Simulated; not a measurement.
# Bands of MoTe₂ along high-symmetry lines, by element

Three layers of MoTe₂; a = 3.518 Å in the plane. Computed with PBE and spin–orbit coupling (a plane-wave cutoff of 650 eV and 12 × 12 × 1 k-points). The size of the dots shows how much of each state lies on each element, as shares of the weight projected on atoms.

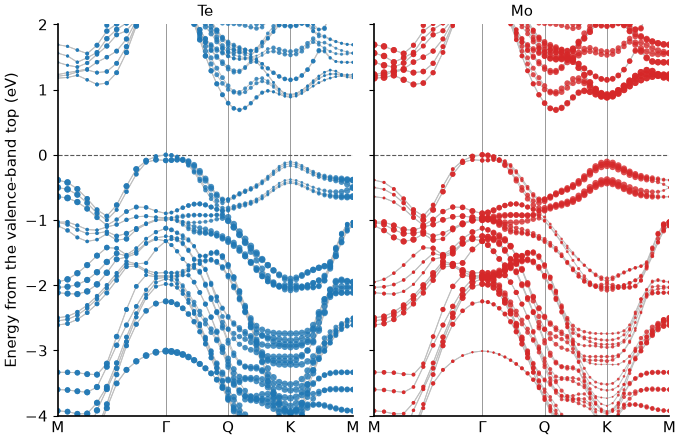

At the valence-band top, at Γ, 61 % of the weight lies on Mo and 39 % on Te. At the conduction-band bottom, between Q and K (about 18 % of the way from Q), 66 % of the weight lies on Mo and 34 % on Te. Along this path the valence-band top lies at Γ and the conduction-band bottom between Q and K (about 18 % of the way from Q). That makes an indirect gap of 0.69 eV. Vertical transitions start at 0.99 eV, at K. Gaps from PBE tend to fall short of measured ones, often by a third or more.

Cost of the run (SCF and bands, PBE+D3(BJ), spin-orbit, Te2Mo, 9 atoms, k-mesh 12×12×1, cutoff 650 eV): 21 min of wall time on 4 threads of Intel Xeon at 2.50GHz (Skylake/Cascade Lake), shared host.
